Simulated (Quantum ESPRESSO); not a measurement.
# Neighbours in MgB₂, shell by shell

MgB₂ in the hexagonal space group P6/mmm, a = 3.040 Å and c = 3.448 Å. Cell and atoms were relaxed with LDA in Quantum ESPRESSO.

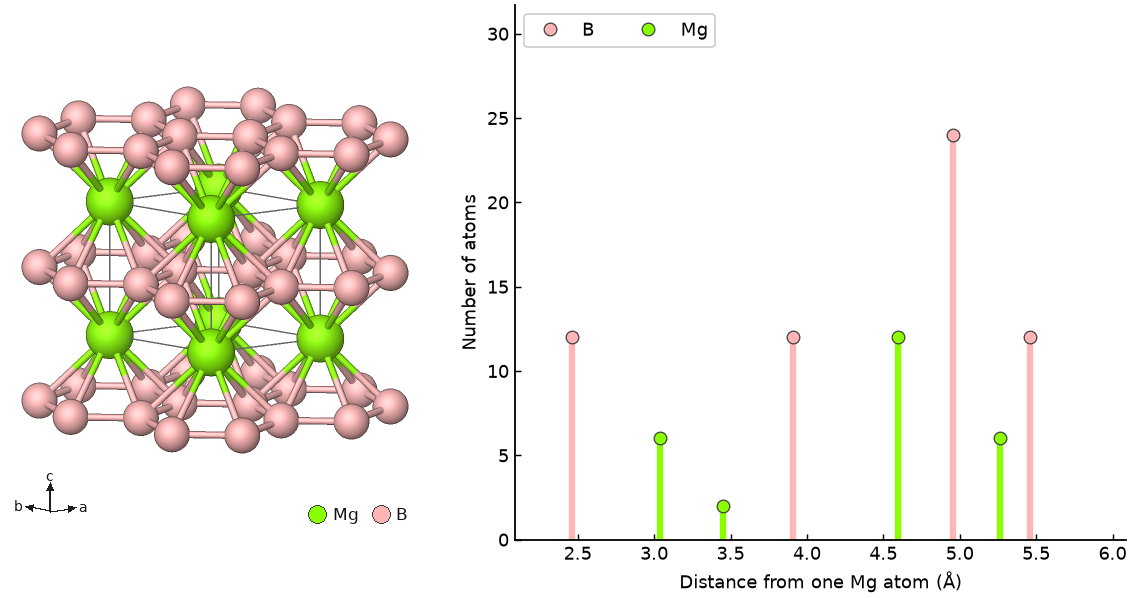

Counting outward from one Mg, the atoms come in shells: 12 B at 2.46 Å, 6 Mg at 3.04 Å, 2 Mg at 3.45 Å and 12 B at 3.91 Å. These are the distances at which a pair distribution function of the crystal peaks. The nearest other Mg atoms lie 3.04 Å away, 1.24 times as far as the first shell.

| distance (Å) | element | atoms |
| --- | --- | --- |
| 2.460 | B | 12 |
| 3.040 | Mg | 6 |
| 3.448 | Mg | 2 |
| 3.911 | B | 12 |
| 4.597 | Mg | 12 |
| 4.954 | B | 24 |
| 5.266 | Mg | 6 |
| 5.462 | B | 12 |

Measured cost: 11 s on 8 MPI ranks of AMD EPYC 7B13 (Zen 3), shared host (Quantum ESPRESSO's pw.x, cell relaxation, LDA, MgB2, 3 atoms, k-mesh 12×12×10, cutoff 612.3 eV).

[This study's Quantum ESPRESSO runs used version 7.5.]
